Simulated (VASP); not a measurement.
## Geometry relaxation of C (part 1 of 3)

C (P6₃/mmc, 4 atoms in the cell), computed with Kohn-Sham DFT of a periodic cell, PBE, VASP PAW PBE potentials, recommended, no spin polarisation (VASP 6.6.1).

The structure derives from an entry of the Crystallography Open Database.

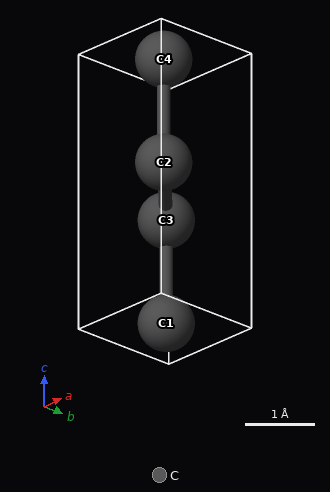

The structure as given in the input (ball-and-stick view of the cell of the calculation, seen at an oblique angle; atoms are numbered from 1 in the order of the input). Near neighbours in the crystal (not all of them lie inside the picture): C has 4 C at 1.54 Å.

**Results in brief**

| quantity | value |
| --- | --- |
| outcome | converged |
| space group (tolerance 0.01 Å) | P6₃/mmc (194) |
| electrons treated | 16 |
| free energy | −36.2819 eV |
| Fermi energy | 10.042 eV |
| gap on the k-point mesh | 3.34 eV |
| pressure | −0.01 GPa |
| final volume | 22.84 Å³ |
| largest force (length of the vector) at the end | 0.003 eV/Å |
| final cell | a = 2.512 Å, b = 2.512 Å, c = 4.181 Å, α = 90.00°, β = 90.00°, γ = 120.00° |
| hardware | 1 thread of Intel Xeon (Granite Rapids), 160 GiB of memory available, shared host |
| wall time | 32 s |
| peak memory | 0.14 GiB |

**INCAR**
```
SYSTEM = C
  PREC = Accurate
  ENCUT = 600
  EDIFF = 1E-6
  ISMEAR = 0
  SIGMA = 0.02
  LREAL = .FALSE.
  LASPH = .TRUE.
  NELM = 80
  ALGO = Fast
  ISIF = 3
  LWAVE = .FALSE.
  LCHARG = .FALSE.
  GGA = PE
  IBRION = 2
  NSW = 100
  EDIFFG = -0.005
```

**KPOINTS**
```
regular mesh
0
G
  12 12 6
  0 0 0
```

**POSCAR**
```
C
1.0
    2.5221000000      0.0000000000      0.0000000000
   -1.2610500000      2.1842026709      0.0000000000
    0.0000000000      0.0000000000      4.1186000000
C
4
Direct
    0.3333333333      0.6666666667      0.0625000000
    0.6666666667      0.3333333333      0.5625000000
    0.3333333333      0.6666666667      0.4375000000
    0.6666666667      0.3333333333      0.9375000000
```

Launched with:
```bash
cat potpaw_PBE.64/C/POTCAR > POTCAR
mpirun -np 1 vasp_std > vasp.out
```

**OSZICAR**
```
N       E                     dE             d eps       ncg     rms          rms(c)
DAV:   1     0.379068802423E+02    0.37907E+02   -0.95397E+03  1824   0.145E+03
DAV:   2    -0.349463359014E+02   -0.72853E+02   -0.66845E+02  2632   0.231E+02
DAV:   3    -0.375228514153E+02   -0.25765E+01   -0.25587E+01  2392   0.408E+01
DAV:   4    -0.375465039173E+02   -0.23653E-01   -0.23623E-01  2248   0.432E+00
DAV:   5    -0.375469453555E+02   -0.44144E-03   -0.44127E-03  2384   0.528E-01    0.781E+00
RMM:   6    -0.365775427625E+02    0.96940E+00   -0.59313E-01  1824   0.633E+00    0.463E+00
RMM:   7    -0.362504052699E+02    0.32714E+00   -0.96469E-01  1824   0.854E+00    0.990E-01
RMM:   8    -0.362574408448E+02   -0.70356E-02   -0.55789E-02  1825   0.249E+00    0.179E-01
RMM:   9    -0.362580060986E+02   -0.56525E-03   -0.11578E-02  1838   0.101E+00    0.931E-02
RMM:  10    -0.362580931849E+02   -0.87086E-04   -0.16749E-03  1835   0.388E-01    0.221E-02
RMM:  11    -0.362581363947E+02   -0.43210E-04   -0.39396E-04  1853   0.165E-01    0.626E-03
RMM:  12    -0.362581418057E+02   -0.54111E-05   -0.52520E-05  1816   0.626E-02    0.114E-02
RMM:  13    -0.362581442314E+02   -0.24257E-05   -0.13737E-05  1606   0.258E-02    0.120E-03
RMM:  14    -0.362581442610E+02   -0.29583E-07   -0.18950E-06  1291   0.104E-02
   1 F= -.36258144E+02 E0= -.36258144E+02  d E =-.362581E+02
       N       E                     dE             d eps       ncg     rms          rms(c)
DAV:   1    -0.363106666780E+02   -0.52522E-01   -0.41878E+00  2128   0.197E+01    0.138E+00
RMM:   2    -0.362692334344E+02    0.41433E-01   -0.10790E-01  1824   0.313E+00    0.805E-01
RMM:   3    -0.362477623775E+02    0.21471E-01   -0.52445E-02  1824   0.196E+00    0.775E-02
RMM:   4    -0.362479536865E+02   -0.19131E-03   -0.28477E-03  1826   0.588E-01    0.539E-02
RMM:   5    -0.362479487687E+02    0.49178E-05   -0.42649E-04  1832   0.206E-01    0.291E-02
RMM:   6    -0.362479369815E+02    0.11787E-04   -0.95160E-05  1838   0.850E-02    0.315E-03
RMM:   7    -0.362479389975E+02   -0.20160E-05   -0.19066E-05  1778   0.359E-02    0.178E-03
RMM:   8    -0.362479392866E+02   -0.28910E-06   -0.35871E-06  1444   0.149E-02
   2 F= -.36247939E+02 E0= -.36247939E+02  d E =0.102050E-01
       N       E                     dE             d eps       ncg     rms          rms(c)
DAV:   1    -0.362997304487E+02   -0.51791E-01   -0.12437E+00  1980   0.108E+01    0.754E-01
RMM:   2    -0.362879162276E+02    0.11814E-01   -0.29817E-02  1824   0.166E+00    0.436E-01
RMM:   3    -0.362818088731E+02    0.61074E-02   -0.14742E-02  1824   0.105E+00    0.412E-02
RMM:   4    -0.362818607809E+02   -0.51908E-04   -0.77861E-04  1827   0.309E-01    0.286E-02
RMM:   5    -0.362818588813E+02    0.18997E-05   -0.11057E-04  1829   0.108E-01    0.162E-02
RMM:   6    -0.362818545495E+02    0.43317E-05   -0.27536E-05  1833   0.456E-02    0.203E-03
RMM:   7    -0.362818549859E+02   -0.43630E-06   -0.51940E-06  1526   0.189E-02
   3 F= -.36281855E+02 E0= -.36281855E+02  d E =-.237107E-01
       N       E                     dE             d eps       ncg     rms          rms(c)
DAV:   1    -0.362818602866E+02   -0.57371E-05   -0.34360E-04  2220   0.180E-01    0.127E-02
RMM:   2    -0.362818570616E+02    0.32250E-05   -0.89551E-06  1724   0.288E-02    0.733E-03
RMM:   3    -0.362818554315E+02    0.16302E-05   -0.42301E-06  1686   0.178E-02    0.699E-04
RMM:   4    -0.362818554536E+02   -0.22119E-07   -0.25967E-07  1092   0.543E-03
   4 F= -.36281855E+02 E0= -.36281855E+02  d E =-.237112E-01
       N       E                     dE             d eps       ncg     rms          rms(c)
DAV:   1    -0.362818704269E+02   -0.14995E-04   -0.12991E-03  2040   0.369E-01    0.271E-02
RMM:   2    -0.362818605809E+02    0.98460E-05   -0.15059E-05  1822   0.375E-02    0.153E-02
RMM:   3    -0.362818568422E+02    0.37387E-05   -0.10475E-05  1824   0.280E-02    0.143E-03
RMM:   4    -0.362818569802E+02   -0.13801E-06   -0.78921E-07  1179   0.971E-03
   5 F= -.36281857E+02 E0= -.36281857E+02  d E =-.152662E-05
       N       E                     dE             d eps       ncg     rms          rms(c)
DAV:   1    -0.362818745139E+02   -0.17672E-04   -0.32342E-04  1996   0.184E-01    0.135E-02
RMM:   2    -0.362818718001E+02    0.27138E-05   -0.35768E-06  1404   0.183E-02    0.760E-03
RMM:   3    -0.362818703854E+02    0.14147E-05   -0.24624E-06  1265   0.136E-02    0.741E-04
RMM:   4    -0.362818703784E+02    0.69750E-08   -0.16747E-07   975   0.453E-03
   6 F= -.36281870E+02 E0= -.36281870E+02  d E =-.149248E-04
       N       E                     dE             d eps       ncg     rms          rms(c)
DAV:   1    -0.362818748123E+02   -0.44269E-05   -0.33122E-04  2144   0.172E-01    0.111E-02
RMM:   2    -0.362818724149E+02    0.23974E-05   -0.77771E-06  1657   0.273E-02    0.646E-03
RMM:   3    -0.362818710514E+02    0.13635E-05   -0.33687E-06  1545   0.158E-02    0.712E-04
RMM:   4    -0.362818710590E+02   -0.75969E-08   -0.19324E-07  1059   0.469E-03
   7 F= -.36281871E+02 E0= -.36281871E+02  d E =-.680521E-06
```

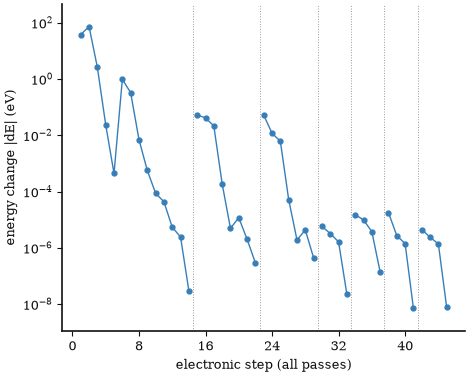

Convergence of the self-consistent field: energy change |dE| against the electronic step. Each stretch between dotted lines is the SCF of one geometry step of a relaxation. The 7 ionic steps take 4 to 14 electronic steps each. The density is held fixed in the first few steps, and dE rises again when its update begins.

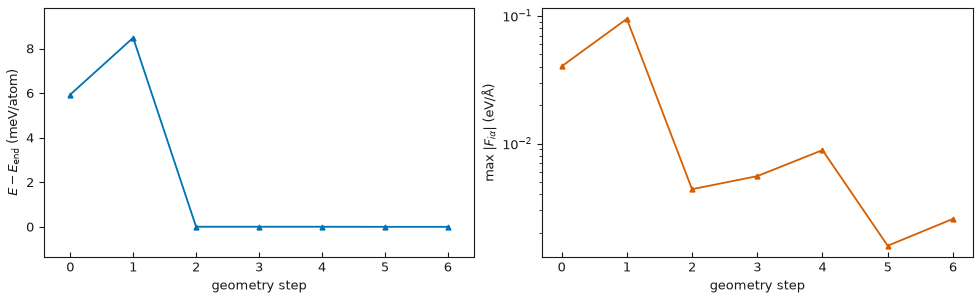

Progress of the relaxation, step by step (steps are counted from 0).

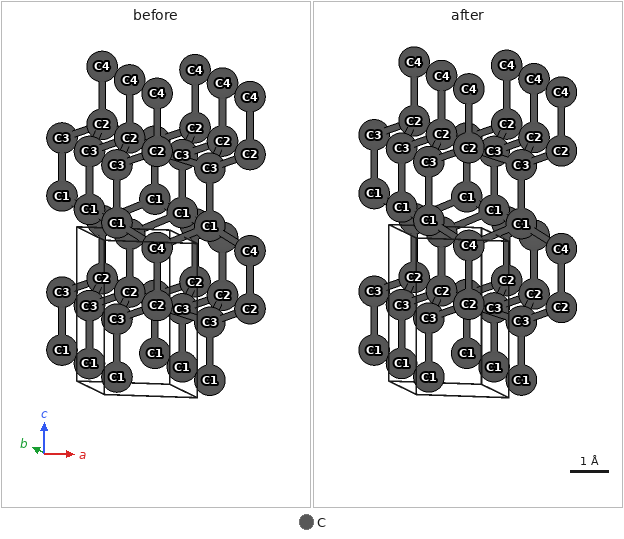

Before (left) and after (right) the relaxation, at one scale (ball-and-stick view of the cell of the calculation, repeated 2 × 3 × 2, seen slightly off an axis). No atom moves by more than 0.005 Å relative to the cell. The drawn cell changes as follows: a = b 2.522 → 2.512 Å (−0.4 %), c 4.119 → 4.181 Å (+1.5 %); the volume changes by +0.7 %. Among the contacts that change: C1–C3 1.544 → 1.566 Å. The space group stays P6_3/mmc (No. 194). After 6 geometry steps the energy has fallen by 5.9 meV per atom. The largest force component goes from 0.04 to 0.0026 eV/Å. (Atoms are counted from 1 in the order of the input.)

**Parts of OUTCAR**
```
SYSTEM = C
   PREC = Accurate
   ENCUT = 600
   EDIFF = 1E-6
   ISMEAR = 0
   LREAL = .FALSE.
   LASPH = .TRUE.
   NELM = 80
   ISIF = 3
   GGA = PE
   IBRION = 2
   NSW = 100
   EDIFFG = -0.005

 ion  position               nearest neighbor table
   1  0.333  0.667  0.062-   4 1.54   4 1.54   4 1.54   3 1.54
   2  0.667  0.333  0.562-   3 1.54   3 1.54   3 1.54   4 1.54
   3  0.333  0.667  0.438-   2 1.54   2 1.54   2 1.54   1 1.54
   4  0.667  0.333  0.938-   1 1.54   1 1.54   1 1.54   2 1.54

  LATTYP: Found a hexagonal cell.
 ALAT       =     2.5221000000
 C/A-ratio  =     1.6330042425

  Lattice vectors:

 A1 = (   2.5221000000,   0.0000000000,   0.0000000000)
 A2 = (  -1.2610500000,   2.1842026709,   0.0000000000)
 A3 = (   0.0000000000,   0.0000000000,   4.1186000000)

Analysis of symmetry for initial positions (statically):
=====================================================================
 Subroutine PRICEL returns:
 Original cell was already a primitive cell.

 Routine SETGRP: Setting up the symmetry group for a
 hexagonal supercell.

 Subroutine GETGRP returns: Found 24 space group operations
 (whereof 12 operations were pure point group operations)
 out of a pool of 24 trial point group operations.

The static configuration has the point symmetry D_3d.
 The point group associated with its full space group is D_6h.

Analysis of symmetry for dynamics (positions and initial velocities):
=====================================================================
 Subroutine PRICEL returns:
 Original cell was already a primitive cell.

 Routine SETGRP: Setting up the symmetry group for a
 hexagonal supercell.

 Subroutine GETGRP returns: Found 24 space group operations
 (whereof 12 operations were pure point group operations)
 out of a pool of 24 trial point group operations.

The dynamic configuration has the point symmetry D_3d.
 The point group associated with its full space group is D_6h.

 Subroutine INISYM returns: Found 24 space group operations
 (whereof 12 operations are pure point group operations),
 and found     1 'primitive' translations

----------------------------------------------------------------------------------------

                                     Primitive cell

  volume of cell :      22.6885

  direct lattice vectors                    reciprocal lattice vectors
     2.522100000  0.000000000  0.000000000     0.396494984  0.228916486  0.000000000
    -1.261050000  2.184202671  0.000000000     0.000000000  0.457832972  0.000000000
     0.000000000  0.000000000  4.118600000     0.000000000  0.000000000  0.242800952

  length of vectors
     2.522100000  2.522100000  4.118600000     0.457832972  0.457832972  0.242800952

  position of ions in fractional coordinates (direct lattice)
     0.333333333  0.666666667  0.062500000
     0.666666667  0.333333333  0.562500000
     0.333333333  0.666666667  0.437500000
     0.666666667  0.333333333  0.937500000

  ion indices of the primitive-cell ions
   primitive index   ion index
                 1           1
                 2           2
                 3           3
                 4           4

----------------------------------------------------------------------------------------

 KPOINTS: regular mesh

Automatic generation of k-mesh.
 Grid dimensions read from file:
 generate k-points for:   12   12    6

 Generating k-lattice:

  Cartesian coordinates                     Fractional coordinates (reciprocal lattice)
     0.033041249  0.019076374  0.000000000     0.083333333  0.000000000  0.000000000
     0.000000000  0.038152748  0.000000000     0.000000000  0.083333333  0.000000000
     0.000000000  0.000000000  0.040466825     0.000000000  0.000000000  0.166666667

  Length of vectors
     0.038152748  0.038152748  0.040466825

  Shift w.r.t. Gamma in fractional coordinates (k-lattice)
     0.000000000  0.000000000  0.000000000

 Subroutine IBZKPT returns following result:
 ===========================================

 Found     76 irreducible k-points:

 Following reciprocal coordinates:
            Coordinates               Weight
  0.000000  0.000000  0.000000      1.000000
  0.083333  0.000000  0.000000      6.000000
  0.166667  0.000000  0.000000      6.000000
  0.250000  0.000000  0.000000      6.000000
  0.333333  0.000000  0.000000      6.000000
  0.416667  0.000000  0.000000      6.000000
  0.500000  0.000000  0.000000      3.000000
  0.083333  0.083333  0.000000      6.000000
  0.166667  0.083333  0.000000     12.000000
  0.250000  0.083333  0.000000     12.000000
  0.333333  0.083333  0.000000     12.000000
  0.416667  0.083333  0.000000     12.000000
  0.166667  0.166667  0.000000      6.000000
  0.250000  0.166667  0.000000     12.000000
  0.333333  0.166667  0.000000     12.000000
  0.416667  0.166667  0.000000      6.000000
  0.250000  0.250000  0.000000      6.000000
  0.333333  0.250000  0.000000     12.000000
  0.333333  0.333333  0.000000      2.000000
  0.000000  0.000000  0.166667      2.000000
  0.083333  0.000000  0.166667     12.000000
  0.166667  0.000000  0.166667     12.000000
  0.250000  0.000000  0.166667     12.000000
  0.333333  0.000000  0.166667     12.000000
 [... further k-points ...]
```
